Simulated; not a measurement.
# How the magnetic order of MnPt₃ melts

MnPt₃ (space group Pm3̄m, No. 221), a = 3.900 Å. Classical Heisenberg spins (512 of them), simulated by Monte Carlo with exchange couplings computed with PBEsol.

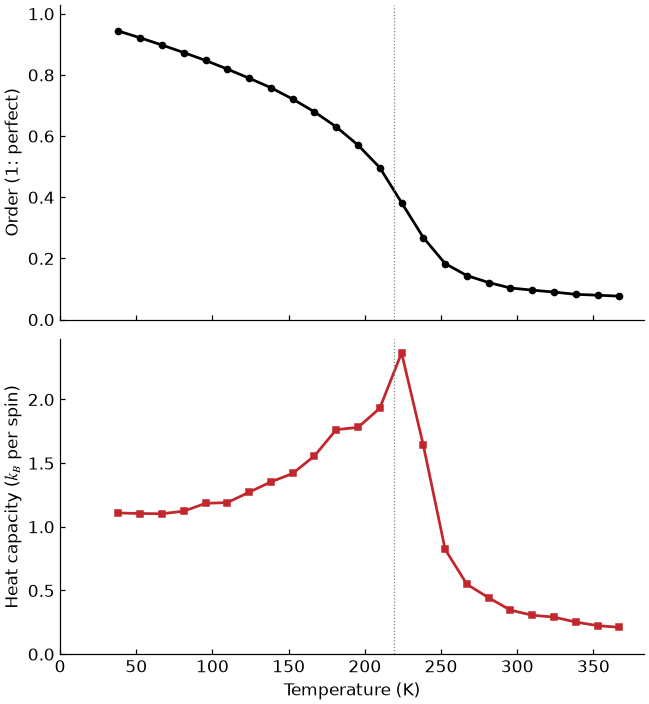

The heat capacity peaks near 219 K, where the ferromagnetic order breaks down; the grid of temperatures makes this uncertain by some 14 K. Mean-field theory with the same couplings puts the transition at 321 K, about 50 % higher, because it leaves out the fluctuations of neighbouring spins. Couplings and temperature belong to the order that was computed; the real material may order differently. Above the peak a little order remains because the simulated piece of crystal is finite, and the scatter of the points is statistical. Towards low temperature the heat capacity tends to one k_B per spin, not to zero: the spins are classical vectors.

The run (SCF, exchange couplings and bands, from a saved state, PBEsol, spin-polarised, MnPt3, 4 atoms, k-mesh 10×10×10, cutoff 420 eV) took 81 s on 4 threads of Intel Xeon 6975P-C (Granite Rapids), shared host. The earlier runs whose files it reads are not counted.
